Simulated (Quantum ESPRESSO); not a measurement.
**Strain and the band edges of LaN**

What does a small strain do to the gap and valleys of LaN? The cell was relaxed beforehand at this level; its volume lies 9.6 % under that of the starting entry.

Calculated with Quantum ESPRESSO 7.5; DFT LDA, scalar-relativistic, plane waves, GBRV ultrasoft pseudopotentials.

## 1. The starting structure

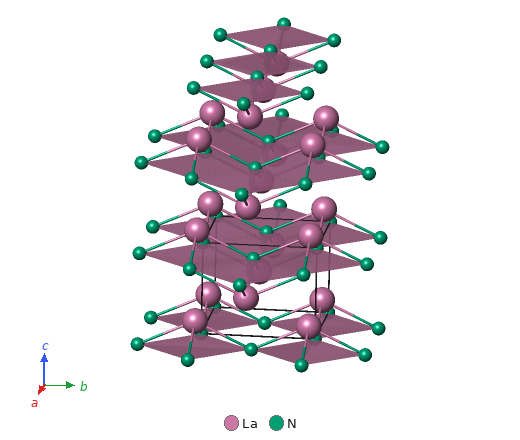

Start, viewed slightly off an axis; lanthanum pink, nitrogen teal. 2×1×3 cells are drawn. Some periodic images of atoms are drawn too.

## 2. Ground state

The self-consistent density of the unstrained cell, on which its band runs build.

The input, scf.in:

```
&control
   calculation = 'scf'
   prefix = 'x'
   outdir = './tmp'
   pseudo_dir = './pseudo'
   tprnfor = .true.
   tstress = .true.
/
&system
   ibrav = 0
   nat = 4
   ntyp = 2
   ecutwfc = 45.0
   ecutrho = 270.0
   occupations = 'fixed'
   nbnd = 18
/
&electrons
   conv_thr = 1.0d-12
   mixing_beta = 0.7
   electron_maxstep = 100
/
ATOMIC_SPECIES
 La    138.9055  La.upf
 N      14.0070  N.upf
CELL_PARAMETERS angstrom
     4.359285143    0.000000000    0.000000000
     0.000000000    4.359285143    0.000000000
     0.000000000    0.000000000    3.550002378
ATOMIC_POSITIONS crystal
 La     0.500000000   0.000000000   0.284665399
 La     0.000000000   0.500000000   0.715334601
 N      0.500000000   0.500000000   0.000000000
 N      0.000000000   0.000000000   0.000000000
K_POINTS automatic
 6 6 6 0 0 0
```

Command:

```bash
OMP_NUM_THREADS=1 mpirun -n 4 pw.x -nk 4 -in scf.in > scf.out
```

Log:

```text
Program PWSCF v.7.5

     This program is part of the open-source Quantum ESPRESSO suite
     for quantum simulation of materials; please cite
         "P. Giannozzi et al., J. Phys.:Condens. Matter 21 395502 (2009);
         "P. Giannozzi et al., J. Phys.:Condens. Matter 29 465901 (2017);
         "P. Giannozzi et al., J. Chem. Phys. 152 154105 (2020);
     in publications or presentations arising from this work. More details at

     Message from routine setup:
[...]
Computing stress (Cartesian axis) and pressure

     negative rho (up, down):  1.027E-01 0.000E+00
          total   stress  (Ry/bohr**3)                   (kbar)     P=        0.45
   0.00000284   0.00000000   0.00000000            0.42        0.00        0.00
   0.00000000   0.00000284   0.00000000            0.00        0.42        0.00
   0.00000000   0.00000000   0.00000354            0.00        0.00        0.52

     Writing all to output data dir ./tmp/x.save/ :
     XML data file, charge density, pseudopotentials, collected wavefunctions

   JOB DONE.
[key lines of the parts left out:]
!    total energy              =    -245.11500411 Ry
convergence has been achieved in  18 iterations
```

Elapsed: 17 s, on 4 MPI ranks of Intel Xeon Platinum 8488C (Sapphire Rapids), shared host; peak memory 0.16 GiB.

A gap read on the k-mesh alone can miss the band edges.

Numbers from this step:

| Item | Value |
| --- | --- |
| free energy | -3334.9595 eV |
| energy per atom | -833.7399 eV |
| volume per atom | 16.87 Å³ |
| pressure | 0.04533 GPa |
| gap on the ground-state mesh | 1.176 eV |

At this level the gap is 1.18 eV on the k-mesh of the self-consistent run, which can miss the band edges.

## 3. Curvature at the band edges

Central differences along 13 directions give the curvature at each extremum. Two step lengths are used, which the caption names.

The input, bands.in:

```
&control
  verbosity = 'high'
   calculation = 'bands'
   prefix = 'x'
   outdir = './tmp'
   pseudo_dir = './pseudo'
/
&system
  nbnd = 26
   ibrav = 0
   nat = 4
   ntyp = 2
   ecutwfc = 45.0
   ecutrho = 270.0
   occupations = 'fixed'
/
&electrons
  diago_full_acc = .true.
  diago_thr_init = 1.0d-9
   conv_thr = 1.0d-12
   mixing_beta = 0.7
   electron_maxstep = 100
/
ATOMIC_SPECIES
 La    138.9055  La.upf
 N      14.0070  N.upf
CELL_PARAMETERS angstrom
     4.359285143    0.000000000    0.000000000
     0.000000000    4.359285143    0.000000000
     0.000000000    0.000000000    3.550002378
ATOMIC_POSITIONS crystal
 La     0.500000000   0.000000000   0.284665399
 La     0.000000000   0.500000000   0.715334601
 N      0.500000000   0.500000000   0.000000000
 N      0.000000000   0.000000000   0.000000000
K_POINTS crystal
 159
   0.000000000  0.000000000  0.000000000 1
   0.005550414  0.000000000  0.000000000 1
   0.000000000  0.005550414  0.000000000 1
   0.000000000  0.000000000  0.004520003 1
   0.003924736  0.003924736  0.000000000 1
   0.003924736 -0.003924736  0.000000000 1
   0.003924736  0.000000000  0.003196125 1
   0.003924736  0.000000000 -0.003196125 1
      [... 151 more points cut here ...]
```

Command:

```bash
OMP_NUM_THREADS=1 mpirun -n 4 pw.x -nk 4 -in bands.in > bands.out
```

Log:

```text
[banner, memory and clock lines left out]
Program PWSCF v.7.5

     Atomic positions and unit cell read from directory:
     ./tmp/x.save/

     Message from routine setup:
     using ibrav=0 with symmetry is DISCOURAGED, use correct ibrav instead

     G-vector sticks info

     bravais-lattice index     =            0
     lattice parameter (alat)  =       8.2379  a.u.
     unit-cell volume          =     455.2561 (a.u.)^3
     number of atoms/cell      =            4
     number of atomic types    =            2
     number of electrons       =        32.00
[...]
k = 0.0056 0.0000 0.0000 (  2303 PWs)   bands (ev):

[...]
17.1076  17.1109

          k = 0.0000 0.0056 0.0000 (  2303 PWs)   bands (ev):

[...]
17.1076  17.1109

          k = 0.0000 0.0000 0.0056 (  2303 PWs)   bands (ev):

[...]
17.1078  17.1078

     [... levels at further points cut ...]
          k = 0.2253 0.1612-0.0320 (  2323 PWs)   bands (ev):

[...]
2.0365   2.9003  10.6701  11.5169  11.6906  11.8315  11.9160  13.2764
    15.2705  15.6356  15.8836  16.2949  16.4918  16.8889  17.1463  17.1551
    17.2714  17.5400

     XML data file, pseudopotentials, collected wavefunctions
```

Elapsed: 29 s, on 4 MPI ranks; peak memory 0.13 GiB.

Numbers from this step:

```
gap                             : 1.165 eV
least direct gap at the extrema : 1.434 eV
```

Principal masses from central differences at 0.008 and 0.03 1/Å; none where several bands meet, where no mass tensor could be fitted or where the gap at the point is too small for a parabola; 0.04 and 0.08 1/Å away from Γ, extrapolated to zero step, since the plane-wave count jumps with k. Band extrema:

```
      band     point      k1      k2  k3  valleys in the zone  degeneracy  E - E_VBM (eV)  direct gap there (eV)  m1 (m_e)  m2 (m_e)  m3 (m_e)  DOS mass of one valley (m_e)  conductivity mass (m_e)  non-parabolicity (1/eV)
conduction         Γ       0       0   0                    1           1           1.165                  1.434     0.394     0.394      1.65                         0.635                    0.528                        -
conduction  Γ-M 0.69  0.3453  0.3453   0                    4           1           1.716                  2.053     0.484     0.526      1.22                         0.677                    0.626                        -
   valence  Γ-M 0.39  0.1932  0.1932   0                    4           1               0                  1.927     0.465     0.984      1.09                         0.793                    0.734                        -
```

The refined gap is 1.165 eV, 11 meV under the value on the ground-state mesh, which misses an extremum. Spin–orbit coupling is left out, and with these heavy atoms it can move the edges and change the masses.

## 4. Ground state of the strained cell: uniform, +1 %

Uniform scaling of the cell gives the volume potentials and the stiffness against it.

The cell differs from the one that the last finished run ended in (a 4.359 → 4.403 Å, b 4.359 → 4.403 Å, c 3.550 → 3.586 Å).

The input, relax.in:

```
&control
   calculation = 'relax'
   prefix = 'x'
   outdir = './tmp'
   pseudo_dir = './pseudo'
   tprnfor = .true.
   tstress = .true.
   forc_conv_thr = 1.5d-04
   etot_conv_thr = 1.0d-06
   nstep = 40
/
&system
   ibrav = 0
   nat = 4
   ntyp = 2
   ecutwfc = 45.0
   ecutrho = 270.0
   occupations = 'fixed'
   nbnd = 18
/
&electrons
   conv_thr = 1.0d-10
   mixing_beta = 0.7
   electron_maxstep = 100
/
&ions
/
ATOMIC_SPECIES
 La    138.9055  La.upf
 N      14.0070  N.upf
CELL_PARAMETERS angstrom
     4.402877994    0.000000000    0.000000000
     0.000000000    4.402877994    0.000000000
     0.000000000    0.000000000    3.585502402
ATOMIC_POSITIONS crystal
 La     0.500000000   0.000000000   0.284665399
 La     0.000000000   0.500000000   0.715334601
 N      0.500000000   0.500000000   0.000000000
 N      0.000000000   0.000000000   0.000000000
K_POINTS automatic
 4 4 6 0 0 0
```

Command:

```bash
OMP_NUM_THREADS=1 mpirun -n 4 pw.x -nk 4 -in relax.in > relax.out
```

Log:

```text
[banner, memory and clock lines left out]
Program PWSCF v.7.5

     Message from routine setup:
     using ibrav=0 with symmetry is DISCOURAGED, use correct ibrav instead

     G-vector sticks info

     bravais-lattice index     =            0
     lattice parameter (alat)  =       8.3202  a.u.
     unit-cell volume          =     469.0508 (a.u.)^3
     number of atoms/cell      =            4
     number of atomic types    =            2
     number of electrons       =        32.00
[...]
bfgs converged in   5 scf cycles and   4 bfgs steps
     (criteria: energy <  1.0E-06 Ry, force <  1.5E-04 Ry/Bohr)

     End of BFGS Geometry Optimization

     Final energy             =    -245.1145889746 Ry

     File ./tmp/x.bfgs deleted, as requested
Begin final coordinates

ATOMIC_POSITIONS (crystal)
[...]
N                0.5000000000        0.5000000000        0.0000000000
N                0.0000000000        0.0000000000        0.0000000000
End final coordinates

     XML data file, charge density, pseudopotentials, collected wavefunctions
[key lines of the parts left out:]
!    total energy              =    -245.11458897 Ry
convergence has been achieved in   7 iterations
```

Wall time 36 s (4 MPI ranks); peak memory 0.19 GiB; 2.4 min of CPU time.

The steps of the relaxation:

```
step  energy less that of the first step (eV)  largest force (eV/Å)
   1                                   0.0000                0.3270
   2                                  -0.0038                0.2422
   3                                  -0.0067                0.1482
   4                                  -0.0084                0.0056
   5                                  -0.0084                0.0000
```

The atoms that moved most (Å):

```
atom     dx     dy      dz  length
 La1  0.000  0.000  -0.026   0.026
 La2  0.000  0.000   0.026   0.026
```

The relaxed structure:

```xyz
4
Lattice="4.4029 0.0000 0.0000 0.0000 4.4029 0.0000 0.0000 0.0000 3.5855" Properties=species:S:1:pos:R:3 pbc="T T T"
La    2.2014    0.0000    0.9950
La    0.0000    2.2014    2.5905
N     2.2014    2.2014    0.0000
N     0.0000    0.0000    0.0000
```

The relaxation ends 2.1 meV an atom lower, with a largest force of 1.5e-5 eV/Å.

## 5. Strained cell: uniform, +1 %

The levels at the band extrema in this cell.

The input, bands.in:

```
&control
  verbosity = 'high'
   calculation = 'bands'
   prefix = 'x'
   outdir = './tmp'
   pseudo_dir = './pseudo'
/
&system
  nbnd = 23
   ibrav = 0
   nat = 4
   ntyp = 2
   ecutwfc = 45.0
   ecutrho = 270.0
   occupations = 'fixed'
/
&electrons
  diago_full_acc = .true.
  diago_thr_init = 1.0d-9
   conv_thr = 1.0d-10
   mixing_beta = 0.7
   electron_maxstep = 100
/
ATOMIC_SPECIES
 La    138.9055  La.upf
 N      14.0070  N.upf
CELL_PARAMETERS angstrom
     4.402877994    0.000000000    0.000000000
     0.000000000    4.402877994    0.000000000
     0.000000000    0.000000000    3.585502402
ATOMIC_POSITIONS crystal
 La     0.500000000   0.000000000   0.277506220
 La     0.000000000   0.500000000   0.722493780
 N      0.500000000   0.500000000   0.000000000
 N      0.000000000   0.000000000   0.000000000
K_POINTS crystal
 5
   0.000000000  0.000000000  0.000000000 1
  -0.345297827 -0.345297827  0.000000000 1
  -0.345297827  0.345297827  0.000000000 1
  -0.193215175 -0.193215175  0.000000000 1
  -0.193215175  0.193215175  0.000000000 1
```

Command:

```bash
OMP_NUM_THREADS=1 mpirun -n 4 pw.x -nk 4 -in bands.in > bands.out
```

Log:

```text
[banner, memory and clock lines left out]
Program PWSCF v.7.5

     Atomic positions and unit cell read from directory:
     ./tmp/x.save/

     Message from routine setup:
     using ibrav=0 with symmetry is DISCOURAGED, use correct ibrav instead

     G-vector sticks info

     bravais-lattice index     =            0
     lattice parameter (alat)  =       8.3202  a.u.
     unit-cell volume          =     469.0508 (a.u.)^3
     number of atoms/cell      =            4
     number of atomic types    =            2
     number of electrons       =        32.00
[...]
k =-0.3453 0.3453 0.0000 (  2412 PWs)   bands (ev):

[...]
14.5340  15.0322  15.8606  15.8911  16.1674  16.5523  16.6186

          k =-0.1932-0.1932 0.0000 (  2393 PWs)   bands (ev):

[...]
14.8056  15.1895  15.3427  15.7878  15.8573  16.3529  16.6108

     [... levels at further points cut ...]
          k =-0.1932 0.1932 0.0000 (  2393 PWs)   bands (ev):

   -18.5475 -18.1999  -3.5500  -2.9237  -2.4943  -2.0422  -1.4460  -1.4334
     1.5566   2.3458  10.2747  11.1444  11.2785  11.3666  11.3696  12.8295
    14.8056  15.1895  15.3427  15.7878  15.8573  16.3529  16.6108

     XML data file, pseudopotentials, collected wavefunctions
```

Wall time 3.6 s (4 MPI ranks); peak memory 0.19 GiB.

From the highest filled level of the list; bands 1 to 16 are filled. Levels at the listed points:

```csv
k1,k2,k3,band 14 (eV),band 15 (eV),band 16 (eV),band 17 (eV),band 18 (eV),band 19 (eV)
0,0,0,-1.125,-0.2798,-0.2798,1.255,2.073,2.59
-0.3453,-0.3453,0,-1.593,-1.494,-0.304,1.704,2.203,3.031
-0.3453,0.3453,0,-1.593,-1.494,-0.304,1.704,2.203,3.031
-0.1932,-0.1932,0,-1.463,-1.46,0,1.976,2.36,2.513
-0.1932,0.1932,0,-1.463,-1.46,0,1.976,2.36,2.513
```

## 6. Ground state of the strained cell: uniform, -1 %

The opposite sign, so that central differences cancel the even orders.

The cell differs from the one that the last finished run ended in (a 4.403 → 4.316 Å, b 4.403 → 4.316 Å, c 3.586 → 3.515 Å).

Edit relax.in of step 4 so:

```diff
@@ -31,5 +31,5 @@
 CELL_PARAMETERS angstrom
-     4.402877994    0.000000000    0.000000000
-     0.000000000    4.402877994    0.000000000
-     0.000000000    0.000000000    3.585502402
+     4.315692292    0.000000000    0.000000000
+     0.000000000    4.315692292    0.000000000
+     0.000000000    0.000000000    3.514502354
 ATOMIC_POSITIONS crystal
```

Command:

```bash
OMP_NUM_THREADS=1 mpirun -n 4 pw.x -nk 4 -in relax.in > relax.out
```

Log:

```text
[banner, memory and clock lines left out]
Program PWSCF v.7.5

     Message from routine setup:
     using ibrav=0 with symmetry is DISCOURAGED, use correct ibrav instead

     G-vector sticks info

     bravais-lattice index     =            0
     lattice parameter (alat)  =       8.1555  a.u.
     unit-cell volume          =     441.7346 (a.u.)^3
     number of atoms/cell      =            4
     number of atomic types    =            2
     number of electrons       =        32.00
[...]
bfgs converged in   5 scf cycles and   4 bfgs steps
     (criteria: energy <  1.0E-06 Ry, force <  1.5E-04 Ry/Bohr)

     End of BFGS Geometry Optimization

     Final energy             =    -245.1144845283 Ry

     File ./tmp/x.bfgs deleted, as requested
Begin final coordinates

ATOMIC_POSITIONS (crystal)
[...]
N                0.5000000000        0.5000000000        0.0000000000
N                0.0000000000        0.0000000000        0.0000000000
End final coordinates

     XML data file, charge density, pseudopotentials, collected wavefunctions
[key lines of the parts left out:]
!    total energy              =    -245.11448453 Ry
convergence has been achieved in   6 iterations
```

It took 33 s on 4 MPI ranks; peak memory 0.19 GiB; 2.2 min of CPU time.

Step by step:

| step | energy less that of the first step (eV) | largest force (eV/Å) |
| --- | --- | --- |
| 1 | 0.0000 | 0.3663 |
| 2 | -0.0047 | 0.2557 |
| 3 | -0.0079 | 0.1351 |
| 4 | -0.0091 | 0.0014 |
| 5 | -0.0091 | 0.0001 |

The atoms that moved most (Å):

| atom | dx | dy | dz | length |
| --- | --- | --- | --- | --- |
| La2 | 0.000 | 0.000 | -0.025 | 0.025 |
| La1 | 0.000 | 0.000 | 0.025 | 0.025 |

The relaxed structure:

```xyz
4
Lattice="4.3157 0.0000 0.0000 0.0000 4.3157 0.0000 0.0000 0.0000 3.5145" Properties=species:S:1:pos:R:3 pbc="T T T"
La    2.1578    0.0000    1.0257
La    0.0000    2.1578    2.4888
N     2.1578    2.1578    0.0000
N     0.0000    0.0000    0.0000
```

The relaxation ends 2.3 meV an atom lower, with a largest force of 5.8e-5 eV/Å.

## 7. Strained cell: uniform, -1 %

Edit bands.in of step 5 so:

```diff
@@ -27,8 +27,8 @@
 CELL_PARAMETERS angstrom
-     4.402877994    0.000000000    0.000000000
-     0.000000000    4.402877994    0.000000000
-     0.000000000    0.000000000    3.585502402
+     4.315692292    0.000000000    0.000000000
+     0.000000000    4.315692292    0.000000000
+     0.000000000    0.000000000    3.514502354
 ATOMIC_POSITIONS crystal
- La     0.500000000   0.000000000   0.277506220
- La     0.000000000   0.500000000   0.722493780
+ La     0.500000000   0.000000000   0.291840967
+ La     0.000000000   0.500000000   0.708159033
  N      0.500000000   0.500000000   0.000000000
```

Command:

```bash
OMP_NUM_THREADS=1 mpirun -n 4 pw.x -nk 4 -in bands.in > bands.out
```

Log:

```text
[banner, memory and clock lines left out]
Program PWSCF v.7.5

     Atomic positions and unit cell read from directory:
     ./tmp/x.save/

     Message from routine setup:
     using ibrav=0 with symmetry is DISCOURAGED, use correct ibrav instead

     G-vector sticks info

     bravais-lattice index     =            0
     lattice parameter (alat)  =       8.1555  a.u.
     unit-cell volume          =     441.7346 (a.u.)^3
     number of atoms/cell      =            4
     number of atomic types    =            2
     number of electrons       =        32.00
[...]
k =-0.3453 0.3453 0.0000 (  2240 PWs)   bands (ev):

[...]
15.5451  16.2364  16.9680  17.0076  17.2445  17.5646  17.6858

          k =-0.1932-0.1932 0.0000 (  2248 PWs)   bands (ev):

[...]
15.6988  16.0705  16.4623  16.7629  17.1975  17.3849  17.6887

     [... levels at further points cut ...]
          k =-0.1932 0.1932 0.0000 (  2248 PWs)   bands (ev):

   -17.5738 -17.1270  -2.7800  -2.0081  -1.5701  -1.0148  -0.3118  -0.2983
     2.4795   3.4396  11.0571  12.1001  12.1477  12.2287  12.3235  13.8192
    15.6988  16.0705  16.4623  16.7629  17.1975  17.3849  17.6887

     XML data file, pseudopotentials, collected wavefunctions
```

Wall time 3.3 s (4 MPI ranks); peak memory 0.19 GiB.

From the highest filled level of the list; bands 1 to 16 are filled. Levels at the listed points:

```
     k1       k2  k3  band 14 (eV)  band 15 (eV)  band 16 (eV)  band 17 (eV)  band 18 (eV)  band 19 (eV)
      0        0   0        -1.259       -0.2558       -0.2558         1.072         2.445          2.45
-0.3453  -0.3453   0        -1.678        -1.656       -0.3723         1.726         2.417         3.149
-0.3453   0.3453   0        -1.678        -1.656       -0.3723         1.726         2.417         3.149
-0.1932  -0.1932   0        -1.591        -1.496             0          1.88         2.251         2.643
-0.1932   0.1932   0        -1.591        -1.496             0          1.88         2.251         2.643
```

(Part 1 of 3 ends here.)

[Launcher and loader lines and one remark on files are left out of these logs.]

[Logs are printed without paths, hosts, clocks, repeated set-up lines and the standing remarks that a program may print on its own settings, such as how far it seeks lower states.]

[Hosts, paths, dates, database ids (printed as entryN), source tags and the programs' standing remarks are cut or masked in the printed files.]
